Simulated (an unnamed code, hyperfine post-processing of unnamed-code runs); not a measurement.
# LiVPO4F: paramagnetic NMR shifts, part 2 of 2

Wanted: contact shifts and dipolar anisotropies of 7Li, 31P and 19F in paramagnetic LiVPO4F at 340 K.

What was measured: 7Li shift 111 ppm at 330 K, in “Multinuclear NMR Studies of Ion Mobility Pathways in Cathode Materials for Lithium Ion Batteries” (Davis, Ph.D. Thesis, McMaster University, 2011).

DFT, PBEsol+U, plane-wave PAW, default files, collinear spin, scalar-relativistic.

So far: Set-up; All moments parallel.

**3. Reversing single moments**

Above the ordering point the moments are not free: their couplings set the Weiss constant, which scales every shift. Reversing one ion measures these couplings, and shows at once how much of each shift that ion sends.

input.yaml

```yaml
crystal:
  lattice:
    - [5.2377348275, 0.0, 0.0]
    - [-0.7322714658, 5.3414430468, 0.0]
    - [-2.3864864848, -2.5055003308, 6.5718911137]
  atoms:
    - { symbol: V, position: [0.0, 0.0, 0.5], spin: -1.6 }
    - { symbol: V, position: [0.0, 0.0, 0.0], spin: 1.5 }
    - { symbol: P, position: [0.6768476624, 0.3558326586, 0.2359162574] }
    - { symbol: P, position: [0.3231523376, 0.6441673414, 0.7640837426] }
    - { symbol: F, position: [0.8757805424, 0.0743185564, 0.7390774541] }
    - { symbol: F, position: [0.1242194576, 0.9256814436, 0.2609225459] }
    - { symbol: O, position: [0.8609780094, 0.3252834967, 0.1046934819] }
    - { symbol: O, position: [0.1390219906, 0.6747165033, 0.8953065181] }
    - { symbol: O, position: [0.2492466945, 0.792063869, 0.6144116715] }
    - { symbol: O, position: [0.7507533055, 0.207936131, 0.3855883285] }
    - { symbol: O, position: [0.6356766287, 0.7490213756, 0.9090382391] }
    - { symbol: O, position: [0.3643233713, 0.2509786244, 0.0909617609] }
    - { symbol: O, position: [0.7006233304, 0.6565078396, 0.343309669] }
    - { symbol: O, position: [0.2993766696, 0.3434921604, 0.656690331] }
    - { symbol: Li, position: [0.7225726578, 0.3768195002, 0.8161199301] }
    - { symbol: Li, position: [0.2774273422, 0.6231804998, 0.1838800699] }
magnetization:
  spin_polarized: true
kpoints:
  mp_grid: { grid: [5, 5, 4] }
scf:
  lower_state_search: "off"
  occupations: { method: fermi_dirac, width: 0.02 }
hamiltonian:
  xc: pbesol
  hubbard: [{ species: V, l: d, u_eff: 3.25 }]
output:
  efg:
    contact_densities: true
    quadrupole_moments_barn: { V: -0.052, O: -0.02558, Li: -0.0401 }
  forces: false
```

Run with:

```bash
dft run input.yaml --threads 4 --pin off --max-ram 8192MiB --backend cpu --events-out ev --progress --plain --runs-dir out
```

Log:

```text
[a pick of lines, long numbers rounded; other set-up, energy and force rows are left out]
[...]
atom   1  V  V_zz =    -6.474362   η = 0.5175   by run symmetry: allowed   C_q = +8.1406 MHz
[...]
atom   2  V  V_zz =    +6.924051   η = 0.9346   by run symmetry: allowed   C_q = -8.7060 MHz
[...]
atom   3  P  V_zz =    -1.228409   η = 0.1431   by run symmetry: allowed
[...]
atom   4  P  V_zz =    -1.228409   η = 0.1431   by run symmetry: allowed
[...]
atom   5  F  V_zz =    +8.470866   η = 0.7123   by run symmetry: allowed
[...]
atom   6  F  V_zz =    +8.470866   η = 0.7123   by run symmetry: allowed
[...]
atom   7  O  V_zz =    +8.930731   η = 0.2394   by run symmetry: allowed   C_q = -5.5239 MHz
[...]
atom   8  O  V_zz =    +8.930731   η = 0.2394   by run symmetry: allowed   C_q = -5.5239 MHz
[...]
atom   9  O  V_zz =    +9.770198   η = 0.0547   by run symmetry: allowed   C_q = -6.0431 MHz
[...]
atom  10  O  V_zz =    +9.770198   η = 0.0547   by run symmetry: allowed   C_q = -6.0431 MHz
[...]
atom  11  O  V_zz =    +9.576055   η = 0.1011   by run symmetry: allowed   C_q = -5.9230 MHz
[...]
atom  12  O  V_zz =    +9.576055   η = 0.1011   by run symmetry: allowed   C_q = -5.9230 MHz
[...]
atom  13  O  V_zz =    +9.467743   η = 0.3023   by run symmetry: allowed   C_q = -5.8560 MHz
[...]
atom  14  O  V_zz =    +9.467743   η = 0.3023   by run symmetry: allowed   C_q = -5.8560 MHz
[...]
atom  15  Li V_zz =    +0.112188   η = 0.8333   by run symmetry: allowed   C_q = -0.1088 MHz
[...]
atom  16  Li V_zz =    +0.112188   η = 0.8333   by run symmetry: allowed   C_q = -0.1088 MHz
[...]
Occupation matrices written to <dir>
```

Run time: 51 s. Hardware: 4 threads of Arm Neoverse V2, shared host; peak memory 1.5 GiB.

The parallel state has -13754.0116 eV at zero smearing. Each flip reverses one ion with all its periodic images. It gives an energy and, by half the change of the contact field, the share of that set of ions in each shift at 340 K (ppm; atoms of one site can get unlike shares):

```tsv
atom reversed	energy (eV)	change (meV)	Li	P	F	O(1)	O(2)	O(3)	O(4)
V1	-13754.0058	5.8	51	2140	-1040	493	-2690	-104	-2010
V2	-13754.0058	5.8	127	3020	-698	-1510	306	-2220	-105
```

In mean-field theory Θ = ΔE (S + 1) / (6 S k_B), as a plain mean over the flips, not weighted by how often each ion occurs: Θ = 22 K. Couplings between an ion and its own images are missing, but in this cell they lie beyond the nearest magnetic neighbours. Θ = 0 is used for the shifts.

**4. The ladder of functionals**

Spin transfer to the ligands hangs on how far the functional delocalises the open shell, so other levels show how much the fields depend on it.

Contact fields (T) with all moments parallel; times on 4 threads of Arm Neoverse V2, shared host. Each level takes the cutoff that its files ask for.

```tsv
level	moment (μB)	time	Li	P	F	O(1)	O(2)	O(3)
PBEsol +U V 3.25 eV	4.00	66 s	0.0676	1.96	-0.658	-0.385	-0.905	-0.883
r2SCAN +U V 1 eV	4.00	12 min	0.0581	2.20	0.438	0.0526	-0.373	-0.376
r2SCAN	4.00	2.3 min	0.0623	2.46	0.493	0.144	-0.287	-0.294
```

**5. Scaling to the paramagnet**

The shift is δ = B · g μB (S + 1) / (3 k_B (T − Θ)) with g = 2; at 340 K and Θ = 0 K one tesla gives 2634 ppm. The anisotropy is a sum over point dipoles on the V ions, scaled alike; on atoms bound to V, spin in their own p shell adds an anisotropy that this leaves out.

```tsv
site	nucleus	δ_iso (ppm)	with the calculated Θ	reduced anisotropy (ppm)	asymmetry
Li	7Li	178	191	266	0.57
P	31P	5160	5530	-191	0.55
F	19F	-1730	-1860	1720	0.34
O(1)	17O	-1010	-1090	1130	0.12
O(2)	17O	-2380	-2550	1140	0.09
O(3)	17O	-2330	-2490	1220	0.03
O(4)	17O	-2110	-2260	1170	0.01
```

The reduced anisotropy is δ_zz − δ_iso, with zz the principal value farthest from δ_iso. The Weiss constant adds its own doubt: exchange couplings from semilocal functionals with a U can miss even their sign, and a Θ lower by 100 K would lower every shift by 23 %.

19F MAS at 7.05 T (282.5 MHz), 60 kHz, 340 K; contact and dipolar shift alone, no orbital or quadrupolar part; lines under 1.5 % of the strongest are left out. NMR lines, with heights relative to the strongest:

```tsv
position (ppm)	label	intensity
-3220.8	F -7	2.4
-3008.5	F -6	9.1
-2796.1	F -5	27
-2583.8	F -4	63
-2371.4	F -3	100
-2159.1	F -2	80
-1946.7	F -1	65
-1734.4	F centre	35
-1522.0	F +1	42
-1309.7	F +2	42
-1097.3	F +3	28
-884.9	F +4	31
-672.6	F +5	39
-460.2	F +6	33
-247.9	F +7	20
-35.5	F +8	9.4
176.8	F +9	3.6
```

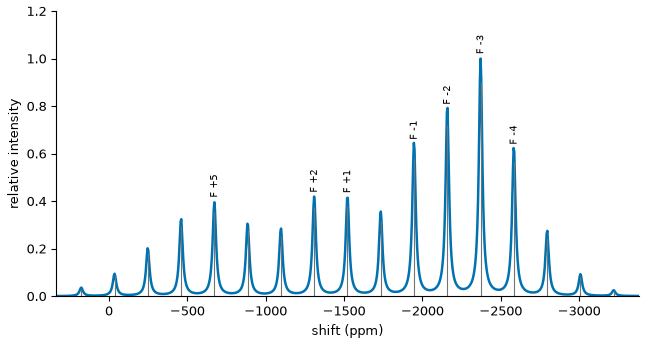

The NMR spectrum, broadened with Lorentzians of width 27 ppm; bars mark the lines.

17O MAS at 7.05 T (40.7 MHz), 60 kHz, 340 K; contact and dipolar shift alone, no orbital or quadrupolar part; lines under 1.5 % of the strongest are left out. Lines of the NMR spectrum (strongest = 100):

```tsv
position (ppm)	label	intensity
-3858.7	O(2) -1	4.6
-3800.3	O(3) -1	5.2
-3588.5	O(4) -1	4.8
-2487.9	O(1) -1	4.5
-2384.8	O(2) centre	100
-2326.4	O(3) centre	99
-2114.6	O(4) centre	99
-1014.0	O(1) centre	100
-910.9	O(2) +1	3.7
-852.5	O(3) +1	4.1
-640.7	O(4) +1	3.8
459.9	O(1) +1	3.6
```

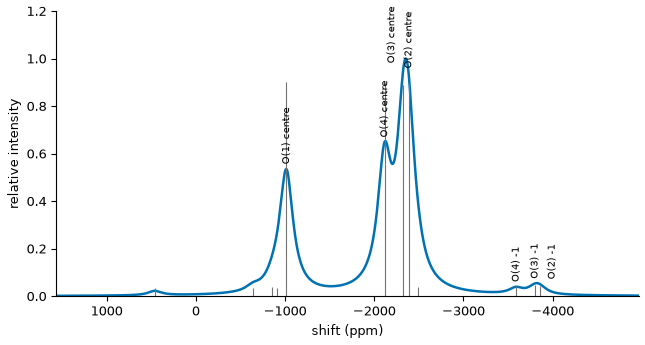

The NMR spectrum, broadened with Lorentzians of width 184 ppm; bars mark the lines.

**6. Against experiment**

```tsv
quantity	T (K)	measured	calculated
7Li shift (ppm)	330	111	183
```

Shifts are scaled to the temperature of each measurement with the Curie law, as no Θ is at hand. Measured shifts also hold the orbital part, which is left out here.

**7. Summary of results**

```
spin of V                                    : 1.00
Weiss constant, mean field (rough, not used) : 22 K
7Li contact shift at 340 K, Θ = 0 K          : 178 ppm
31P contact shift at 340 K, Θ = 0 K          : 5160 ppm
19F contact shift at 340 K, Θ = 0 K          : -1730 ppm
17O contact shift at 340 K, Θ = 0 K          : -1010, -2380, -2330, -2110 ppm
```

What this shows: At 340 K the V moments shift 7Li on Li by 178 ppm, 31P on P by 5160 ppm, 19F on F by -1730 ppm, 17O on O(1) by -1010 ppm, 17O on O(2) by -2380 ppm and 17O on O(3) by -2330 ppm, scaled with a pure Curie law. No measured Weiss constant is at hand, and the one from single flips is too rough to scale with, so the shifts are given for a pure Curie law; each 30 K of Θ would move them by about 9 %. The calculated Θ of 22 K would multiply them by 1.07. Over the levels shown that keep the moment, the field at Li runs from 0.0581 T (r2SCAN +U V 1 eV) to 0.0676 T (PBEsol +U V 3.25 eV); among the sites in the table it changes sign at F and O(1). On F and O(1) the levels differ even in sign, so neither size nor sign of that shift is settled. 2 further runs of this session (trial settings, or flips that did not finish) are not shown. All this holds only well above the ordering temperature and the strongest exchange, neither of which is computed. The orbital (chemical) shift and the pseudocontact shift from g anisotropy are not included. The moment is taken as spin only; V in this state can carry an orbital part, which tends to lower the real effective moment. For anions bound to the magnetic ion the point-dipole anisotropy lacks the spin in their own p orbitals, and their lines are broad and relax fast. The dipole sum is for a spherical crystallite; bulk susceptibility, which broadens real lines, and quadrupolar couplings are left out.

[Logs are printed without paths, hosts, clocks, repeated set-up lines and the standing remarks that a program may print on its own settings, such as how far it seeks lower states.]

[Hosts, paths, dates, database ids (printed as entryN), source tags and the programs' standing remarks are cut or masked in the printed files.]
